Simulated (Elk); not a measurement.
# Bands of VBr3 in the lowest magnetic state tried

How do the spin channels of VBr3 fill?

Calculated with Elk 11.2.3 (patched build); PBE with U = 3.20 eV on V d; all-electron APW+lo, Dirac cores, scalar-relativistic bands.

### Step 1. Set-up

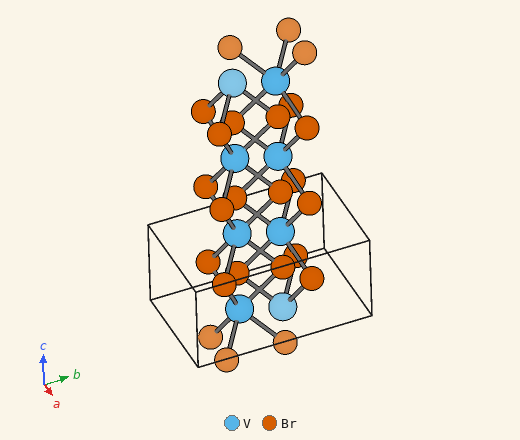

The starting structure, seen slightly off an axis (vanadium blue, bromine orange). 1×1×3 cells are drawn. Some periodic images of atoms are drawn too.

As a file:

```cif
data_structure
_symmetry_space_group_name_H-M 'P 1'
_symmetry_Int_Tables_number 1
_cell_length_a 9.9427
_cell_length_b 9.9427
_cell_length_c 3.3635
_cell_angle_alpha 90.000
_cell_angle_beta 90.000
_cell_angle_gamma 120.000
_cell_volume 287.96
loop_
_atom_site_label
_atom_site_type_symbol
_atom_site_fract_x
_atom_site_fract_y
_atom_site_fract_z
_atom_site_occupancy
V1 V 0.66667 0.33333 0.25000 1
V2 V 0.33333 0.66667 0.75000 1
Br3 Br 0.44195 0.22098 0.75000 1
Br4 Br 0.77902 0.22098 0.75000 1
Br5 Br 0.77902 0.55805 0.75000 1
Br6 Br 0.55805 0.77902 0.25000 1
Br7 Br 0.22098 0.77902 0.25000 1
Br8 Br 0.22098 0.44195 0.25000 1
```

The cell comes from a database of computed structures and need not be the stable phase.

### Step 2. The magnetic state

Bands and densities of states are read from a converged potential, so the magnetic state comes first.

This is the lowest of the starts that converged (ferro ++).

The last three numbers of an atom's line are a seed field in its sphere. It points against the wanted moment and shrinks by the factor reducebf each loop.

File elk.in:

```
tasks
  0

xctype
  20

rgkmax
  7.0

nempty
  8

swidth
  0.001837

reducebf
  0.6

epsengy
  1e-05

maxscl
  100

lmaxi
  3

lmaxo
  10

lmaxapw
  10

spinpol
  .true.

sppath
  './'

avec
  18.78894894611 0.00000000000 0.00000000000
  -9.39447447315 16.27170709772 0.00000000000
  0.00000000000 0.00000000000 6.35608437155

atoms
  2
  'V.in'
  2
  0.6666666700 0.3333333300 0.2500000000   0.000000 0.000000 -0.200000
  0.3333333300 0.6666666700 0.7500000000   0.000000 0.000000 -0.200000
  'Br.in'
  6
  0.4419500000 0.2209750000 0.7500000000   0.000000 0.000000 0.000000
  0.7790250000 0.2209750000 0.7500000000   0.000000 0.000000 0.000000
  0.7790250000 0.5580500000 0.7500000000   0.000000 0.000000 0.000000
  0.5580500000 0.7790250000 0.2500000000   0.000000 0.000000 0.000000
  0.2209750000 0.7790250000 0.2500000000   0.000000 0.000000 0.000000
  0.2209750000 0.4419500000 0.2500000000   0.000000 0.000000 0.000000

ngridk
  4 4 8

dft+u
  1 1
  1 2 0.117598 0.000000
```

Started as:

```
$ OMP_NUM_THREADS=16 elk
```

Numbers of over 12 decimals in the logs are rounded to 6 here.

Log:

```text
Warning(init1): few empty states an atom for a second variation :    8.000000000
 they are its basis, with spin, DFT+U, afieldc (12 by default), in Hartree-Fock and RDMFT; 30 and more for pressures

--- INFO.OUT ---
┌─────────────────────────┐
│ Elk code version 11.2.3 │
└─────────────────────────┘

All units are atomic (Hartree, Bohr, etc.)

┌─────────────────────────────────────────────────┐
│ Ground-state run starting from atomic densities │
└─────────────────────────────────────────────────┘

Lattice vectors :
   18.78894895       0.000000000       0.000000000
  -9.394474473       16.27170710       0.000000000
   0.000000000       0.000000000       6.356084372

Species : 1 (V)
 parameters loaded from : V.in
 name : vanadium
 nuclear charge    :   -23.00000000
 electronic charge :    23.00000000
 atomic mass :    92860.67382
 muffin-tin radius :    2.397298366
 number of radial points in muffin-tin :    993
 inner part over the whole radius :   0.9923477660E-02
 number on inner part of muffin-tin    :    699
 approximate nuclear radius :   0.6897515165E-04
 number of mesh points to nuclear radius :    327
 atomic positions (lattice), magnetic fields (Cartesian) :
  1 :   0.16666667  0.33333333  0.25000000    0.00000000  0.00000000 -0.20000000
  2 :  -0.16666667 -0.33333333 -0.25000000    0.00000000  0.00000000 -0.20000000

Species : 2 (Br)
 parameters loaded from : Br.in
 name : bromine
 nuclear charge    :   -35.00000000
 electronic charge :    35.00000000
 atomic mass :    145656.0816
 muffin-tin radius :    2.397298366
 number of radial points in muffin-tin :    993
 inner part over the whole radius :   0.9937283476E-02
 number on inner part of muffin-tin    :    703
 approximate nuclear radius :   0.7858070945E-04
 number of mesh points to nuclear radius :    344
 atomic positions (lattice), magnetic fields (Cartesian) :
  1 :  -0.05805000  0.22097500 -0.25000000    0.00000000  0.00000000  0.00000000
  2 :   0.27902500  0.22097500 -0.25000000    0.00000000  0.00000000  0.00000000
  3 :   0.27902500 -0.44195000 -0.25000000    0.00000000  0.00000000  0.00000000
  4 :   0.05805000 -0.22097500  0.25000000    0.00000000  0.00000000  0.00000000
  5 :  -0.27902500 -0.22097500  0.25000000    0.00000000  0.00000000  0.00000000
  6 :  -0.27902500  0.44195000  0.25000000    0.00000000  0.00000000  0.00000000

Total number of atoms per unit cell :    8
Total muffin-tin volume :    461.6840429
 ratio of muffin-tin to unit cell volume :   0.2375853220

Spin treatment :
 spin-polarised
 global magnetic field (Cartesian) :    0.000000000       0.000000000       0.000000000
 collinear magnetisation in z-direction

Number of Bravais lattice symmetries :   24
Number of crystal symmetries         :   24
Crystal has inversion symmetry
Real symmetric eigensolver will be used

k-point grid :      4     4     8
k-point offset :    0.000000000       0.000000000       0.000000000
k-point set is reduced with full crystal symmetry group
Total number of k-points :       20

Muffin-tin radius times maximum |G+k| :    7.000000000
 using average radius
Maximum |G+k| for APW functions       :    2.919953603
Maximum (1/2)|G+k|²                   :    4.263064520
Maximum |G| for potential and density :    12.00000000
Constant for pseudocharge density :    7
 order of it for each species :   14  14
 order of it for pair densities of each species (exact exchange by exxq0 0: 18) :   10  10
Radial integration step length :    1

G-vector grid sizes :     72    72    25
Number of G-vectors :    56677

Maximum angular momentum used for
 APW functions            :   10
 outer part of muffin-tin :   10
 inner part of muffin-tin :    3

Number of empty states         :     64
Total number of valence states :    258
Total number of core states    :    128

Third-order local-orbitals added for an l without core states : T
Total number of local-orbitals :    156

Exchange-correlation functional :     20     0     0
 Perdew-Burke-Ernzerhof, Phys. Rev. Lett. 77, 3865 (1996)
 gradient requirement :    1
 generalised gradient approximation (GGA)

DFT+U calculation
 fully localised limit (FLL)
 see Phys. Rev. B 52, R5467 (1995)
 species : 1 (V), l = 2, U =   0.11759800, J =   0.00000000

Smearing type :    3
 Fermi-Dirac
Smearing width :   0.1837000000E-02
Effective electronic temperature (K) :    580.0787206

Mixing type :    3
 Broyden mixing, J. Phys. A: Math. Gen. 17, L317 (1984)

Kohn-Sham potential initialised from atomic data

┌──────────────────────────────┐
│ Self-consistent loop started │
└──────────────────────────────┘

┌─────────────────┐
│ Loop number : 1 │
└─────────────────┘

Energies :
 Fermi                       :    -0.51141799472353E-01
 sum of occupied eigenvalues :     -10250.999812489
 electron kinetic            :      17951.593069578
 core electron kinetic       :      16367.915603492
 Coulomb                     :     -34847.474299224
 Coulomb potential           :     -27341.559618703
 nuclear-nuclear             :     -1446.8684567355
 electron-nuclear            :     -39487.980352430
 Hartree                     :      6087.3745099419
 Madelung                    :     -21176.694489872
 xc potential                :     -860.87844665124
 xc effective B-field        :    -0.170003
 external B-field            :      0.000000
 exchange                    :     -632.14271944886
 correlation                 :     -12.323300687549
 DFT+U                       :     0.177540
 electron entropic           :    -0.22661807875147E-02
 total energy                :     -17540.171975940
 (external B-field energy excluded from total)

Density of states at Fermi energy :    206.2758851
 (states/Hartree/unit cell)

Estimated indirect band gap :   0.2194412536E-03
 from k-point 7 to k-point 6
Estimated direct band gap   :   0.7885784086E-03
 at k-point 2

Charges :
 core                        :    128.0000000
 valence                     :    128.0000000
 interstitial                :    12.42038955
 muffin-tins (core leakage)
  species : 1 (V)
   atom 1                    :    21.51244335     ( -0.2221136715E-06)
   atom 2                    :    21.51244335     ( -0.2221136715E-06)
  species : 2 (Br)
   atom 1                    :    33.42578729     (  0.2333058150E-04)
   atom 2                    :    33.42578729     (  0.2333058150E-04)
   atom 3                    :    33.42578729     (  0.2333058150E-04)
   atom 4                    :    33.42578729     (  0.2333058150E-04)
   atom 5                    :    33.42578729     (  0.2333058150E-04)
   atom 6                    :    33.42578729     (  0.2333058150E-04)
 total in muffin-tins        :    243.5796105
 total calculated charge     :    255.9998606
 total charge                :    256.0000000
 error                       :   0.1393694636E-03

Moments :
 interstitial                :   0.3978674063
 muffin-tins
  species : 1 (V)
   atom 1                    :    1.943737072
   atom 2                    :    1.943737072
  species : 2 (Br)
   atom 1                    :  -0.5401564727E-01
   atom 2                    :  -0.5401564727E-01
   atom 3                    :  -0.5401564727E-01
   atom 4                    :  -0.5401564727E-01
   atom 5                    :  -0.5401564727E-01
   atom 6                    :  -0.5401564727E-01
 total in muffin-tins        :    3.563380260
 total moment                :    3.961247666

[... earlier loops left out ...]

┌──────────────────┐
│ Loop number : 25 │
└──────────────────┘

Energies :
 Fermi                       :     0.23207392660811E-01
 sum of occupied eigenvalues :     -10227.257433512
 electron kinetic            :      17954.328213800
 core electron kinetic       :      16366.484592672
 Coulomb                     :     -34848.465629327
 Coulomb potential           :     -27342.967118383
 nuclear-nuclear             :     -1446.8684567355
 electron-nuclear            :     -39488.204220791
 Hartree                     :      6086.6070481988
 Madelung                    :     -21176.982070136
 xc potential                :     -838.41213800036
 xc effective B-field        :    -0.206391
 external B-field            :      0.000000
 exchange                    :     -632.30876212826
 correlation                 :     -12.311143624349
 DFT+U                       :     0.186469
 electron entropic           :    -0.18495091283947E-02
 total energy                :     -17538.572702044
 (external B-field energy excluded from total)

Density of states at Fermi energy :    171.4634878
 (states/Hartree/unit cell)

Estimated indirect band gap :   0.7958694088E-03
 from k-point 3 to k-point 4
Estimated direct band gap   :   0.3479456504E-02
 at k-point 4

Charges :
 core                        :    128.0000000
 valence                     :    128.0000000
 interstitial                :    12.23962300
 muffin-tins (core leakage)
  species : 1 (V)
   atom 1                    :    21.34416125     ( -0.2221167588E-06)
   atom 2                    :    21.34416125     ( -0.2221167588E-06)
  species : 2 (Br)
   atom 1                    :    33.51200908     (  0.2330923368E-04)
   atom 2                    :    33.51200908     (  0.2330923368E-04)
   atom 3                    :    33.51200908     (  0.2330923368E-04)
   atom 4                    :    33.51200908     (  0.2330923368E-04)
   atom 5                    :    33.51200908     (  0.2330923368E-04)
   atom 6                    :    33.51200908     (  0.2330923368E-04)
 total in muffin-tins        :    243.7603770
 total calculated charge     :    255.9998605
 total charge                :    256.0000000
 error                       :   0.1394872577E-03

Moments :
 interstitial                :   0.3786737443
 muffin-tins
  species : 1 (V)
   atom 1                    :    2.094210472
   atom 2                    :    2.094210472
  species : 2 (Br)
   atom 1                    :  -0.9451511585E-01
   atom 2                    :  -0.9451511585E-01
   atom 3                    :  -0.9451511585E-01
   atom 4                    :  -0.9451511585E-01
   atom 5                    :  -0.9451511585E-01
   atom 6                    :  -0.9451511585E-01
 total in muffin-tins        :    3.621330249
 total moment                :    4.000003993

┌──────────────────────────────┐
│ Self-consistent loop stopped │
└──────────────────────────────┘

Wrote STATE.OUT
```

It took 13 min on 16 threads of Arm Neoverse V1, shared host; peak memory 3.9 GiB.

Spin moment in the muffin-tin sphere by atom:

```
atom  spin moment in the muffin-tin sphere (μB)
  V1                                       2.09
  V2                                       2.09
 Br3                                      -0.09
 Br4                                      -0.09
 Br5                                      -0.09
 Br6                                      -0.09
 Br7                                      -0.09
 Br8                                      -0.09
```

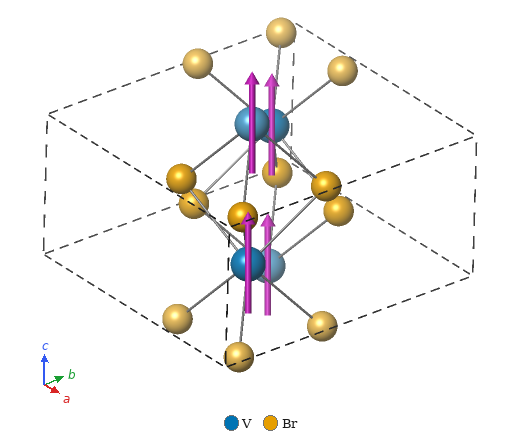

Spin moment in the muffin-tin sphere as arrows, the longest 2.09 μB. Up and down stand for the sign. Arrows give size and sign along the axis of quantisation, drawn up and down the page. Some periodic images of atoms are drawn too.

Read from the output:

```
density of states at the Fermi level : 6.301 states/eV/cell
moment between the spheres           : 0.3787 μB
magnetization                        : 4.000 μB
final state                          : ferromagnetic
```

### Step 3. Bands and density of states

The potential is kept. Point names follow a standard table for this cell's lattice and can differ from other conventions. The density of states is interpolated from the levels on the mesh (so its value at the Fermi level can differ from the smeared one of the ground-state run), and the bands are solved anew along a path of special points.

Changes to elk.in since step 2:

```diff
@@ -1,3 +1,7 @@
 tasks
-  0
+  10
+  20
+  15
+  33
+  73
 
@@ -48,4 +52,4 @@
   2
-  0.6666666700 0.3333333300 0.2500000000   0.000000 0.000000 -0.200000
-  0.3333333300 0.6666666700 0.7500000000   0.000000 0.000000 -0.200000
+  0.6666666700 0.3333333300 0.2500000000   0.000000 0.000000 -0.000200
+  0.3333333300 0.6666666700 0.7500000000   0.000000 0.000000 -0.000200
   'Br.in'
@@ -65 +69,22 @@
   1 2 0.117598 0.000000
+
+wplot
+  300 60 1
+  -0.35000 0.25000
+
+plot1d
+  7 84
+  0.00000000 0.00000000 0.00000000
+  0.50000000 0.00000000 0.00000000
+  0.33333333 0.33333333 0.00000000
+  0.00000000 0.00000000 0.00000000
+  0.00000000 0.00000000 0.50000000
+  0.50000000 0.00000000 0.50000000
+  0.33333333 0.33333333 0.50000000
+
+plot3d
+  0 0 0
+  1 0 0
+  0 1 0
+  0 0 1
+  50 50 17
```

Started as:

```
$ OMP_NUM_THREADS=16 elk
```

Log:

```text
┌─────────────────────────────────┐
│ Elk code version 11.2.3 started │
└─────────────────────────────────┘

Info(readinput): the functional depends on the density's gradient
 muffin-tin radial points multiplied by    2.00000
 (not where nrmtscf is given)

┌───────────────────┐
│ Current task : 10 │
└───────────────────┘
Info(checkmt): changed muffin-tin radius of species 1 (V) from   2.4000 to   2.3973
Info(checkmt): changed muffin-tin radius of species 2 (Br) from   2.4000 to   2.3973

Info(findsymcrys): atomic basis shift (lattice) :
  0.5000000000       0.000000000       0.000000000
See GEOMETRY.OUT for new atomic positions

Info(writedos):
 Total density of states written to TDOS.OUT

 Partial density of states written to PDOS_Sss_Aaaaa.OUT
 for all species and atoms

 Spin-quantisation axis :    0.000000000       0.000000000       1.000000000

 Eigenvalues of a random matrix symmetrised with the site
 symmetries in the Yₗₘ basis written to ELMIREP.OUT for all
 species and atoms. Degenerate eigenvalues correspond to
 irreducible representations of each site symmetry group

 Interstitial density of states written to IDOS.OUT

 Fermi energy is at zero in plots

 DOS units are states/Hartree/unit cell

┌───────────────────┐
│ Current task : 20 │
└───────────────────┘

Info(bandstr):
 Band structure plot written to BAND.OUT

 Fermi energy is at zero in plot

 Vertex location lines written to BANDLINES.OUT

┌───────────────────┐
│ Current task : 15 │
└───────────────────┘

Warning(init1): few empty states an atom for a second variation :    8.000000000
 they are its basis, with spin, DFT+U, afieldc (12 by default), in Hartree-Fock and RDMFT; 30 and more for pressures

Info(writelsj):
 muffin-tin L, S and J expectation values written to LSJ.OUT

┌───────────────────┐
│ Current task : 33 │
└───────────────────┘

Info(rhoplot): 3D density plot written to RHO3D.OUT

┌───────────────────┐
│ Current task : 73 │
└───────────────────┘

Info(vecplot):
 3D magnetisation density written to MAG3D.OUT

┌──────────────────┐
│ Elk code stopped │
└──────────────────┘
```

Elapsed: 2.7 min, on 16 threads; peak memory 6.4 GiB; 25 min of CPU time.

The electronic bands at the labelled points (eV, zero at the Fermi level; # counts the bands kept):

```csv
point,#19,#20,#21,#22,#23,#24,#49,#50
Γ,-1.27,-1.22,-0.06,-0.06,0.24,0.24,-1.31,-1.31
M,-1.35,-1.31,-0.07,-0.01,0.13,0.27,-1.39,-1.35
K,-1.33,-1.33,-0.09,0.06,0.06,0.28,-1.37,-1.37
Γ,-1.27,-1.22,-0.06,-0.06,0.24,0.24,-1.31,-1.31
A,-1.21,-1.21,-0.51,-0.51,-0.51,-0.51,-1.31,-1.31
L,-1.20,-1.20,-0.53,-0.53,-0.50,-0.50,-1.29,-1.29
H,-1.20,-1.20,-0.53,-0.53,-0.51,-0.51,-1.29,-1.29
```

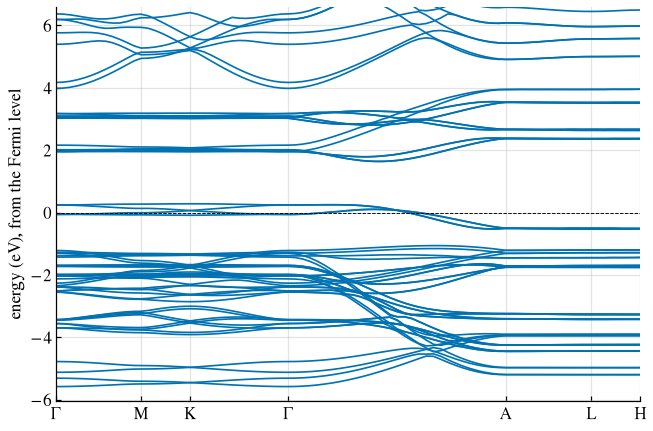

Electronic bands along the path.

The density of states has structure finer than the step of the table below, so its rows give means over 1 eV, whole bins alone (the curve runs from -9.52 to 6.75 eV). Peaks (eV: height): up -3.4: 10.6, -1.4: 14.0, 0.0: 8.59, 1.9: 9.62; down -3.2: 10.5, -1.8: 11.6, 2.9: 13.7, 3.2: 15.7; V1 d up -1.4: 3.42, 0.0: 2.77, 1.9: 3.23, 2.3: 1.51; V1 d down 2.9: 5.12, 3.2: 5.82; Br3 p up -3.4: 0.975, -2.2: 0.666, -1.8: 0.688, -1.4: 0.822.

Density of states against energy, zero at the Fermi level; means over each step; values in states/eV/cell:

```csv
energy (eV),up,down,V1 d up,V1 d down,Br3 p up,Br3 p down
-7,0,0,0,0,0,0
-6,0.0537,0,0.00399,0,0.00381,0
-5,1.98,1.82,0.0937,0.0159,0.156,0.165
-4,4.39,3.99,0.231,0.0718,0.391,0.394
-3,5.10,4.45,0.377,0.126,0.466,0.458
-2,5.47,6.52,0.558,0.180,0.506,0.745
-1,3.14,1.22,0.561,0.00115,0.241,0.153
0,3.85,0,1.25,0,0.128,0
1,0,0,0,0,0,0
2,4.00,0.583,1.36,0.187,0.120,0.00407
3,4.1e-4,8.53,1.4e-4,3.15,1.3e-5,0.107
4,0.0424,0.905,8.0e-5,0.375,2.8e-4,0.00819
5,1.09,0.394,0.00276,0.00245,0.0155,0.00412
6,2.86,1.95,0.0404,0.0346,0.0381,0.0214
```

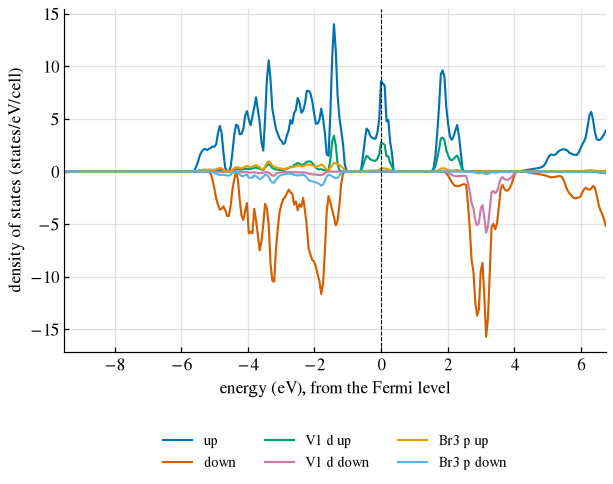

Density of states, plotted against energy. Down spins are drawn negative.

### Step 4. Outcome

```json
{"state": "ferromagnetic", "largest moment": "2.09 μB"}
```

In words: Right at the Fermi level (the table gives means over its steps) the density of states is 8.6 states/eV a cell for spin up and 0 for spin down: one channel has a gap there. Within the window shown, the centres of the V1 d states of the two spins lie 2.9 eV apart, a rough measure of the splitting of the spins, to which the U adds. The state is the lowest of the starts that converged. These are Kohn–Sham levels without spin–orbit coupling. Under a U a part-filled d shell can order its orbitals; no such lower state was searched for, and the cell's symmetry can forbid it.

[Logs and program files are shortened in this print: banners, set-up blocks, solver, clock and traceback lines can be left out without a mark of their own.]

[Logs are printed without paths, hosts, clocks, repeated set-up lines and the standing remarks that a program may print on its own settings, such as how far it seeks lower states.]

[Hosts, paths, dates, database ids (printed as entryN), source tags and the programs' standing remarks are cut or masked in the printed files.]

[Where a cell is said to come from a database of computed structures, the database is the Materials Project.]
